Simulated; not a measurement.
## Simulated XPS, UPS and emission spectra of Hf3N4

Wanted: projected DOS of Hf3N4, weighted into photoemission and X-ray emission spectra, at several levels of theory. Spin–orbit coupling is left out of the bands throughout.

Calculated with an electronic-structure code; DFT, PBE, plane-wave PAW, default files, scalar-relativistic, in the first sound run; inputs show where later runs differ.

### Step 1. The structure

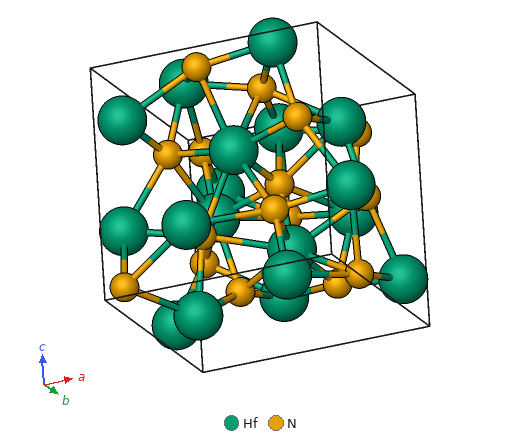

Start, viewed from a free direction; hafnium teal, nitrogen orange. This picture shows the conventional cell, with its axes. Some periodic images of atoms are drawn too.

Structure file:

```xyz
14
Lattice="-3.3505 3.3505 3.3505 3.3505 -3.3505 3.3505 3.3505 3.3505 -3.3505" Properties=species:S:1:pos:R:3 pbc="T T T"
Hf    0.0000    5.0257    0.8376
Hf    0.0000    1.6752    2.5129
Hf    5.0257    0.8376    0.0000
Hf    0.8376    0.0000    5.0258
Hf    1.6752    2.5129    0.0000
Hf    2.5129    0.0000    1.6752
N     1.2531    4.6036   -1.2531
N     2.9283    0.4222   -0.4222
N     2.0974    2.0974    2.0974
N     0.4222   -0.4222    2.9283
N     4.6036   -1.2531    1.2531
N    -0.4222    2.9283    0.4222
N    -1.2531    1.2531    4.6036
N     0.4222    0.4222    0.4222
```

### Step 2. Self-consistent run, DOS and bands

The base run gives the projected DOS, from which the spectra are built. The DOS is taken on a denser mesh than the density.

File input.yaml:

```yaml
crystal:
  lattice:
    - [-3.3505, 3.3505, 3.3505]
    - [3.3505, -3.3505, 3.3505]
    - [3.3505, 3.3505, -3.3505]
  atoms:
    - { symbol: Hf, position: [0.875, 0.125, 0.75] }
    - { symbol: Hf, position: [0.625, 0.375, 0.25] }
    - { symbol: Hf, position: [0.125, 0.75, 0.875] }
    - { symbol: Hf, position: [0.75, 0.875, 0.125] }
    - { symbol: Hf, position: [0.375, 0.25, 0.625] }
    - { symbol: Hf, position: [0.25, 0.625, 0.375] }
    - { symbol: "N", position: [0.5, 0.0, 0.874] }
    - { symbol: "N", position: [0.0, 0.374, 0.5] }
    - { symbol: "N", position: [0.626, 0.626, 0.626] }
    - { symbol: "N", position: [0.374, 0.5, 0.0] }
    - { symbol: "N", position: [0.0, 0.874, 0.5] }
    - { symbol: "N", position: [0.5, 0.0, 0.374] }
    - { symbol: "N", position: [0.874, 0.5, 0.0] }
    - { symbol: "N", position: [0.126, 0.126, 0.126] }
kpoints:
  mp_grid: { grid: [6, 6, 6] }
  band_path:
    path:
      - [[0.0, 0.0, 0.0], [0.5, -0.5, 0.5], [0.0, 0.0, 0.5], [0.0, 0.0, 0.0], [0.25, 0.25, 0.25], [0.5, -0.5, 0.5]]
      - [[0.25, 0.25, 0.25], [0.0, 0.0, 0.5]]
    npoints: 10
scf:
  occupations: { method: fermi_dirac, width: 0.02 }
  n_extra_bands: 32
hamiltonian:
  xc: pbe
  pseudopotentials: { kind: paw }
output:
  forces: true
  stress: true
  dos:
    projected: true
    de: 0.05
    e_range: [-30, 12]
    nscf_kmesh: { grid: [8, 8, 8] }
  fatbands: true
```

Command:

```console
dft run input.yaml --threads 4 --pin off --max-ram 8192MiB --backend cpu --events-out ev --progress --plain --runs-dir out
```

Numbers of over 12 decimals in the logs are rounded to 6 here.

Log:

```text
scf.n_extra_bands = 32 over 98 filled bands (N_el = 196.0): the run solves 130 bands
Engine: dft, x86_64-unknown-linux-gnu
Pseudopotentials: kind: paw
Pseudopotential: Hf, paw, valence charge 26, recommended cutoff 420 eV (normal), Hf.paw
Pseudopotential: N, paw, valence charge 5, recommended cutoff 420 eV (normal), N.paw
Functional definition: PBE
  parameter kappa = 0.804
  parameter beta = 0.066725
  exchange = pbe_x(kappa = kappa, mu = beta*pi^2/3)
  correlation = pbe_c(beta = beta)
Crystal: 14 atoms, lattice volume = 150.449 Å³
Basis set: ecut = 420 eV, 2899 PW (Γ), exchange–correlation on 80×80×80 points (8 copies of the dense FFT grid, shifted against one another)
Bands: 130, of which v1, the nominal top of the filled ones, is band 98 counted from 1 (97 counted from 0)
Symmetry: 24 space group operations
Space group: I-43d (ITA 220), of the structure as read, at distance tolerance 5.3e-5 Å
k-points: 16 of 216 (time reversal used)
Non-local potential: Hf, projectors of the file, l = 0: 3, l = 1: 2, l = 2: 2, l = 3: 3
Non-local potential: N, projectors of the file, l = 0: 2, l = 1: 2, l = 2: 1
PAW form: soft (Blöchl's): semilocal exchange-correlation on the pseudo side does not see the compensation charge
PAW one-centre angular grid: Hf, 590 points (default); XC on 64 Gauss nodes
PAW one-centre angular grid: N, 110 points (default); XC on 64 Gauss nodes
Initial density: superposition of atomic densities (neutral atoms: chi_scale 0, normalization atom), corrected by the library's trained network
Initial wavefunctions: pseudopotential atomic-orbital guess
Functional: x = pbe(κ = 0.804, μ = 0.219515), c = pbe(β = 0.066725)
SCF iter   1: F=—  HF=-97421.259367 eV  |F-HF|=—  |Δ(HF+E_count)|=         —  Δρ=3.49e-3  dr2=5.74e-3  ethr=1.77e-3  ⟨swp⟩=4.9  Hψ=6179  notcnv=0  defer=102
preconditioner: auto → Resta (q_TF=auto, 2.851 Å⁻¹)  ε∞=5.6  [insulator: Δε(μ)=1.004 eV  Ē_g=19.241 eV  σ=0.020 eV  W_gap=1.00  n_scr=54 (ndim 8)  ℏωp=41.1 eV  f_vac=0.000  D(μ)=0.00/eV (n_scr^D=0)  ε∞_Penn≈5.6]
SCF iter   2: F=—  HF=-97421.260922 eV  |F-HF|=—  |Δ(HF+E_count)|=   1.55e-3  Δρ=1.95e-3  dr2=1.87e-3  ethr=2.93e-6  ⟨swp⟩=2.0  Hψ=3719  notcnv=0  defer=409
SCF iter   3: F=—  HF=-97421.262225 eV  |F-HF|=—  |Δ(HF+E_count)|=   1.30e-3  Δρ=2.51e-4  dr2=5.97e-5  ethr=9.52e-7  ⟨swp⟩=2.0  Hψ=3021  notcnv=0  defer=409
SCF iter   4: F=—  HF=-97421.262215 eV  |F-HF|=—  |Δ(HF+E_count)|=   9.40e-6  Δρ=1.32e-4  dr2=1.60e-5  ethr=3.04e-8  ⟨swp⟩=2.0  Hψ=3220  notcnv=0  defer=409
SCF iter   5: F=—  HF=-97421.262214 eV  |F-HF|=—  |Δ(HF+E_count)|=   1.39e-6  Δρ=5.49e-5  dr2=3.34e-6  ethr=8.18e-9  ⟨swp⟩=2.1  Hψ=2920  notcnv=0  defer=409
SCF iter   6: F=—  HF=-97421.262215 eV  |F-HF|=—  |Δ(HF+E_count)|=   1.61e-6  Δρ=1.69e-5  dr2=3.98e-7  ethr=1.70e-9  ⟨swp⟩=2.0  Hψ=2494  notcnv=0  defer=409
SCF iter   7: F=-97421.262216 eV  HF=-97421.262216 eV  |F-HF|=7.57e-9  |Δ(HF+E_count)|=   1.41e-7  Δρ=3.69e-6  dr2=2.11e-8  ethr=5.10e-11  ⟨swp⟩=8.9  Hψ=9646  notcnv=0
SCF 1 converged in 7 iterations: F = -97421.262216 eV  dr2 = 2.11e-8
  greatest PAW one-centre occupation: 0.999 electrons in one spin orbital (limit 2), on the Hf atom at site 5 (counted from 0), in its partial waves of l = 0
NSCF: frozen V_eff on 62 k-points
NSCF: frozen V_eff on 29 k-points
SCF converged after 7 iterations
Free energy (F): -97421.262216 eV
Harris-Foulkes:  -97421.262216 eV  (|F-HF|=7.57e-9)
Internal energy: -97421.262216 eV  (E = F + TS)
E sigma→0 (E₀):  -97421.262216 eV
Fermi energy:    21.751338 eV
--- Per-component energies (eV) ---
  E_band       = 1000.844903
  E_kinetic    = 3592.360497
  E_local      = -29164.957222  (includes V_loc(G=0)·N_el)
  E_nonlocal   = -7095.453665
  E_hartree    = 13750.862903
  E_xc         = -2290.149257
  E_vxc        = -2221.321263  (∫ρ·V_xc dr)
  E_paw        = -42582.791109  (= ΣΔE_a)
  E_vpaw       = 8388.500084  (= ΣTr[D̂ρ^β])
  E_aug_tail   = 0.000764  (compensation charges beyond the density's cutoff)
  E_ewald      = -33631.135126
  E_smearing   = -0.000000  (= −TS)
  E_closure    = -0.000000  (closes the sum)
  Σ components = -97421.262216   (vs F -97421.262216, Δ=0.00e0)
--- Forces (eV/Å), atoms counted from 1 ---
  atom   1  Hf    -0.00000000     0.00000000    -0.00000000
  atom   2  Hf    -0.00000000     0.00000000     0.00000000
  atom   3  Hf    -0.00000000    -0.00000000    -0.00000000
  atom   4  Hf    -0.00000000    -0.00000000     0.00000000
  atom   5  Hf    -0.00000000    -0.00000000    -0.00000000
  atom   6  Hf    -0.00000000     0.00000000     0.00000000
  atom   7  N     -0.18283608    -0.18283608     0.18283608
  atom   8  N     -0.18283608     0.18283608    -0.18283608
  atom   9  N      0.18283608     0.18283608     0.18283608
  atom  10  N      0.18283608    -0.18283608    -0.18283608
  atom  11  N     -0.18283608     0.18283608    -0.18283608
  atom  12  N     -0.18283608    -0.18283608     0.18283608
  atom  13  N      0.18283608    -0.18283608    -0.18283608
  atom  14  N      0.18283608     0.18283608     0.18283608
  max |Σ_I F_I| component: 3.61e-16 eV/Å
--- Stress (GPa, compression-positive) ---
        6.534034      -0.000000       0.000000
        0.000000       6.534034       0.000000
       -0.000000       0.000000       6.534034
  P = ⅓ Tr σ = 6.5340 GPa (65.340 kbar)
--- Band table (eV; the first three rows and the last of 16) ---
  k-point 0: bands = [... 94 lower, 19.9301, 21.2448, 21.2448, 21.2448, 22.2496, 22.2496, 23.1329, 23.1329, ... 28 higher]
  k-point 1: bands = [... 94 lower, 19.8785, 20.6944, 21.0036, 21.1247, 22.6304, 22.7046, 23.4050, 23.4383, ... 28 higher]
  k-point 2: bands = [... 94 lower, 19.8304, 20.0248, 20.3846, 20.7701, 23.3624, 23.4793, 23.7370, 24.0185, ... 28 higher]
  k-point 15: bands = [... 94 lower, 20.6581, 20.6581, 20.6581, 20.6581, 25.0482, 25.0482, 25.0482, 25.0482, ... 28 higher]
```

Run time: 56 s. Hardware: 4 threads of AMD EPYC 7B13 (Zen 3), shared host; peak memory 1.3 GiB.

Reading the cycles: dr2 is the Hartree energy of the density residual (eV), the measure of convergence; HF is the Harris–Foulkes estimate of the energy, which meets the free energy F at convergence.

Numbers from this step:

```
free energy                                    : -97421.2622 eV
Fermi energy                                   : 21.75 eV
symmetry operations                            : 24
pressure                                       : 6.534 GPa
gap on the k-mesh                              : 1.005 eV
zero of energy                                 : valence-band maximum
share of occupied states in no projected shell : 0.0025 of the occupied states in the window
gap on the path                                : 1.005 eV
least direct gap on the path                   : 1.005 eV
valence top on path                            : 0 eV
```

The electronic bands at the labelled points (eV, zero at the valence-band maximum; v1 is the highest filled band, c1 the lowest empty one):

```tsv
point	v4	v3	v2	v1	c1	c2	c3	c4
Γ	-1.31	0.00	0.00	0.00	1.00	1.00	1.89	1.89
H	-0.59	-0.59	-0.59	-0.59	3.80	3.80	3.80	3.80
N	-1.56	-1.56	-0.88	-0.88	2.62	2.62	2.68	2.68
Γ	-1.31	0.00	0.00	0.00	1.00	1.00	1.89	1.89
P	-1.80	-1.80	-1.42	-1.42	2.76	2.76	3.26	3.26
H	-0.59	-0.59	-0.59	-0.59	3.80	3.80	3.80	3.80
jump to P	-1.80	-1.80	-1.42	-1.42	2.76	2.76	3.26	3.26
N	-1.56	-1.56	-0.88	-0.88	2.62	2.62	2.68	2.68
```

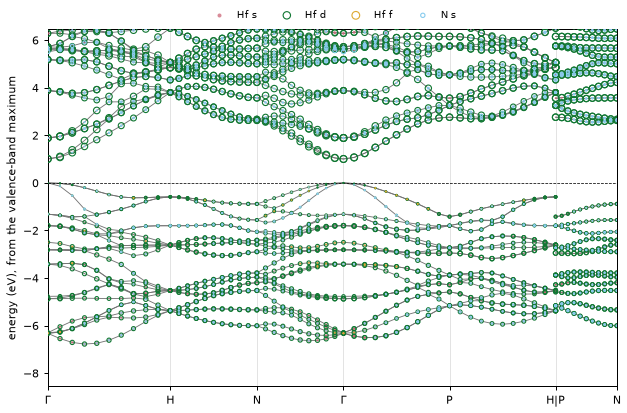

Electronic bands along the path; dots are coloured as in the legend, and their area grows with the weight.

The DOS has structure finer than the step of the table below, so its rows give means over 2.5 eV, whole bins alone (the curve runs from -17.5 to 9.73 eV). Peaks (eV: height): total -11.37: 606; Hf 4f -11.37: 603; N 2p -4.27: 9.11, -2.87: 10.8, -2.27: 11.7, -1.97: 9.61; Hf 5d 5.03: 10.5, 5.63: 15.4, 6.13: 11.2, 7.03: 11.2; N 2s -14.17: 5.44, -13.57: 10.7, -13.17: 11.3, -11.27: 2.00.

* holds the states left over by the projection beside any projected weight of its own. Table of DOS by E, zero at the valence-band maximum; means over each step; values in states/eV/cell:

```tsv
E (eV)	total	Hf 4f	N 2p	Hf 5d	N 2s	Hf 6s	Hf 6p*
-15.0	2.62	0.0398	0.0306	0.427	1.58	0.463	0.0725
-12.5	35.1	31.4	0.104	0.765	2.66	0.110	0.106
-10.0	2.24	2.08	0.00837	0.0365	0.109	0.00399	0.00536
-7.5	0.376	0.00153	0.202	0.122	0.00704	0.0403	0.00266
-5.0	8.02	0.0309	4.97	2.37	0.143	0.330	0.167
-2.5	8.75	0.0340	6.12	2.15	0.151	0.113	0.173
0.0	2.07	0.0107	1.74	0.240	0.0206	0.00902	0.0493
2.5	4.60	0.00638	0.913	3.34	0.186	0.0586	0.100
5.0	10.2	0.00571	1.46	7.62	0.616	0.286	0.261
7.5	6.06	0.00187	1.27	3.97	0.241	0.352	0.227
```

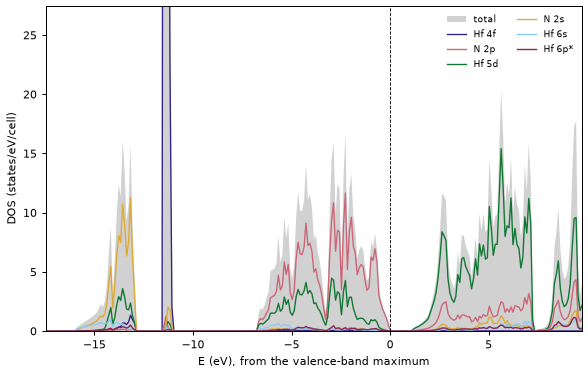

DOS against E. The peaks of deep states run off the scale.

Sums over each group's atoms; a table of it gives point samples, which can step over narrow peaks. DOS of the group against E, zero at the valence-band maximum; values in states/eV:

```tsv
E (eV)	Hf1: Hf 4f	N7: N 2p	Hf1: Hf 5d	Hf1: Hf 6s	N7: N 2s
-15.0	0.00583	0.0201	0.0409	0.535	0.735
-12.5	0	0	0	0	0
-10.0	0	0	0	0	0
-7.5	0	0	0	0	0
-5.0	0.0200	3.10	1.53	0.242	0.120
-2.5	0.0396	7.10	2.71	0.0931	0.166
0.0	0.00102	0.197	0.00507	1.0e-4	5.7e-4
2.5	0.0114	1.48	5.91	0.0992	0.377
5.0	0.00612	1.67	8.28	0.241	0.963
7.5	0	0.0144	0.0421	0.0232	0.0289
```

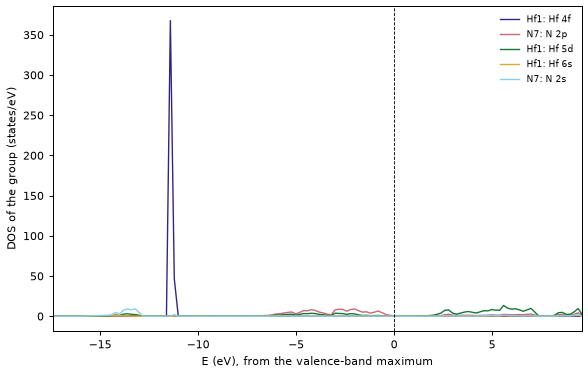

DOS of the group, plotted against E.

This run's widths, added to any smearing of the DOS itself: Gaussian 0.35 eV, Lorentzian 0.05 eV plus 0.08 an eV of depth. Table of intensity by binding energy, zero at the valence-band maximum; values in % of the maximum within 13 eV:

```tsv
binding energy (eV)	21.2 eV	60 eV	1486.7 eV	8047.8 eV
0	7.00	5.29	0.237	0.429
2	93.5	61.3	1.11	5.66
4	83.7	51.4	1.33	6.46
6	37.0	23.3	1.31	4.17
8	2.15	3.80	2.24	2.45
10	0.727	13.4	12.4	12.6
12	-	46.3	43.1	43.7
14	-	24.2	4.77	8.99
16	-	3.93	1.32	2.00
```

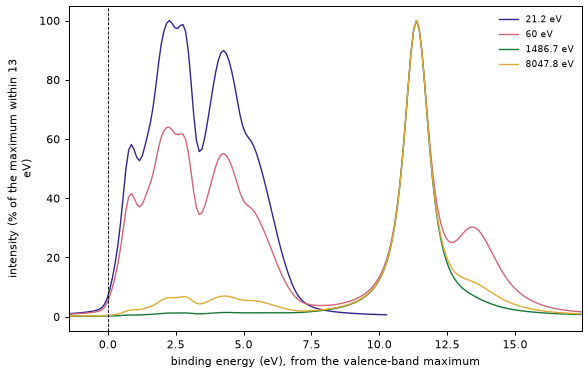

Intensity against binding energy.

Maxima picked by a test of local sharpness, so broad peaks and shoulders can be missing; peaks within 0.45 eV of a curve's cut are left out. Valence peaks, by row:

```tsv
photon energy (eV)	binding energy (eV)	height (% of the maximum within 13 eV)	main shell	its share (%)
21.2	4.243	89.91	N 2p	60.11
21.2	2.743	98.81	N 2p	63.3
21.2	2.243	100	N 2p	65.87
21.2	0.8426	58.21	N 2p	81.64
60	13.44	30.29	N 2s	63.51
60	11.39	100	Hf 4f	94.94
60	4.243	55.12	N 2p	77.89
60	2.743	61.83	N 2p	80.35
60	2.243	64.07	N 2p	81.66
60	0.8426	41.67	N 2p	90.58
1487	11.39	100	Hf 4f	99.83
8048	11.39	100	Hf 4f	98.97
8048	4.293	6.976	Hf 5d	83.31
```

The intensity has structure finer than the step of the table below, so its rows give means over 1 eV, whole bins alone (the curve runs from -17.5 to 1.43 eV). Peaks (eV: height): Hf L-beta5 -3.7: 100.0; N K -4.3: 81.8, -2.2: 99.9.

Shapes are the site's partial DOS without matrix elements, which overweights lines from ligand s bands. The intensity by emission energy less the core level's binding energy, zero at the valence-band maximum; means over each step; values in % of the unpolarised maximum:

```tsv
emission energy less the core level's binding energy (eV)	Hf L-beta5	N K
-16	21.3	0.316
-15	27.5	0.574
-14	32.5	0.977
-13	33.9	0.983
-12	32.2	1.35
-11	30.5	1.72
-10	31.0	1.07
-9	34.9	1.35
-8	43.5	2.41
-7	57.3	8.15
-6	74.6	32.9
-5	90.4	60.6
-4	98.9	72.9
-3	97.4	77.2
-2	85.7	91.6
-1	67.4	65.1
0	48.8	15.1
```

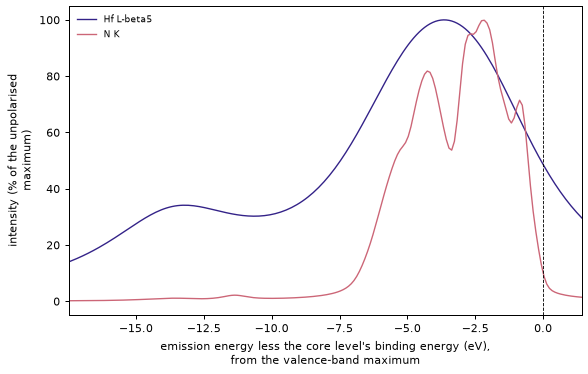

Intensity, plotted against emission energy less the core level's binding energy.

Shapes are the site's partial DOS without matrix elements, which overweights lines from ligand s bands. Emission peaks, by row:

```tsv
line	energy (eV)	height (%)
Hf L-beta5	-3.643	100
N K	-4.243	81.91
N K	-2.193	100
N K	-0.8426	71.65
```

Recipe: projected DOS times atomic cross section and asymmetry factor (unpolarised light, 54.7° from the beam), occupied states only, Fermi edge at 300 K, a Lorentzian width of 0.05 eV growing by 0.08 eV per eV of binding energy, and a resolution of 0.35 eV. Curves are cut 10 eV under the photon energy, above any shell that the free atom's threshold puts out of reach, or at the lower edge of the window: 10.3 eV at 21.2 eV, 17.5 eV at 60 eV, 17.5 eV at 1486.7 eV and 17.5 eV at 8047.8 eV. A star in tables and legends marks shells that hold the states left over by the projection (0.2 % of the filled ones), a stand-in for orbitals that the files don't project on. Matrix elements of the solid and inelastic losses aren't modelled, nor non-dipole terms, which matter above 3 keV.

Share of each shell in the spectrum's area (%), by photon energy:

```tsv
shell	21.2 eV	60 eV	1486.7 eV	8047.8 eV
Hf 6s	0.0	0.1	0.1	2.1
Hf 5d	34.9	11.6	2.4	14.9
Hf 4f	0.0	31.5	96.3	78.8
N 2s	0.0	11.0	1.1	3.7
N 2p	65.0	45.8	0.1	0.1
```

Cross sections used, in Mb an electron:

```tsv
shell	21.2 eV	60 eV	1486.7 eV	8047.8 eV
Hf 6s	0.019	0.012	2.0e-4	1.0e-5
Hf 5d	4.4	0.33	1.0e-3	1.2e-5
Hf 4f	-	0.17	0.0073	1.2e-5
N 2s	-	0.42	5.8e-4	4.1e-6
N 2p	3.1	0.61	2.8e-5	3.6e-8
```

At this lattice the functional leaves a pressure of 6.5 GPa, which widens the bands against the functional's own equilibrium.

(Continued in part 2 of 3.)

[Logs are printed without paths, hosts, clocks, repeated set-up lines and the standing remarks that a program may print on its own settings, such as how far it seeks lower states.]

[Hosts, paths, dates, database ids (printed as entryN), source tags and the programs' standing remarks are cut or masked in the printed files.]

[Maps of the electrostatic potential energy from the program leave out the sawtooth potential of an applied field or a dipole correction, so their vacuum need not be flat; work functions include it.]

[Peak lists hold at most the 14 tallest peaks of each spectrum; further lines can be left out.]
